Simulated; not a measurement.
# Bands of ZrSe₂ along high-symmetry lines

ZrSe₂, trigonal, space group P3̄m1 (No. 164), a = 3.694 Å and c = 5.948 Å. These bands were calculated with the LDA functional and spin–orbit coupling (a plane-wave cutoff of 420 eV and 12 × 12 × 6 k-points). Zero is the Fermi level.

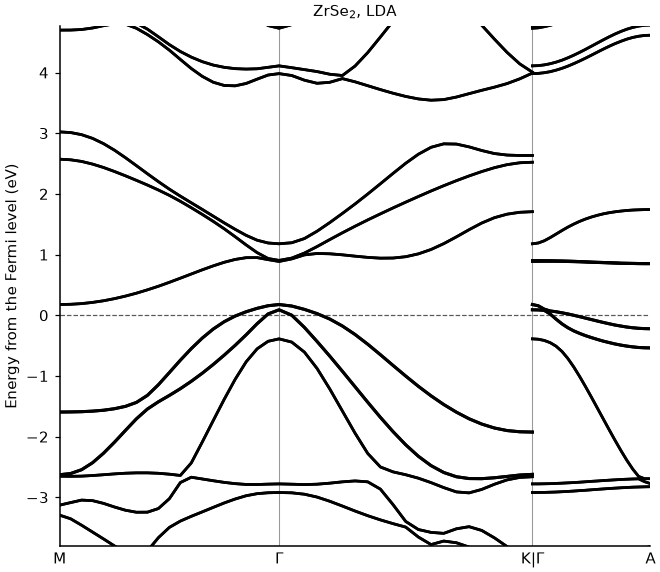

There is no gap: two bands pass through the Fermi level on the path, each holding both spins. The lowest of them runs from −2.69 eV between K and Γ (about 20 % of the way from K) to 0.09 eV at Γ. Another, higher up, runs from −1.93 eV at K to 0.18 eV at Γ.

Measured cost: 33 s on 4 threads of Arm Neoverse V2, shared host (SCF and bands, LDA, spin-orbit, ZrSe2, 3 atoms, k-mesh 12×12×6, cutoff 420 eV).
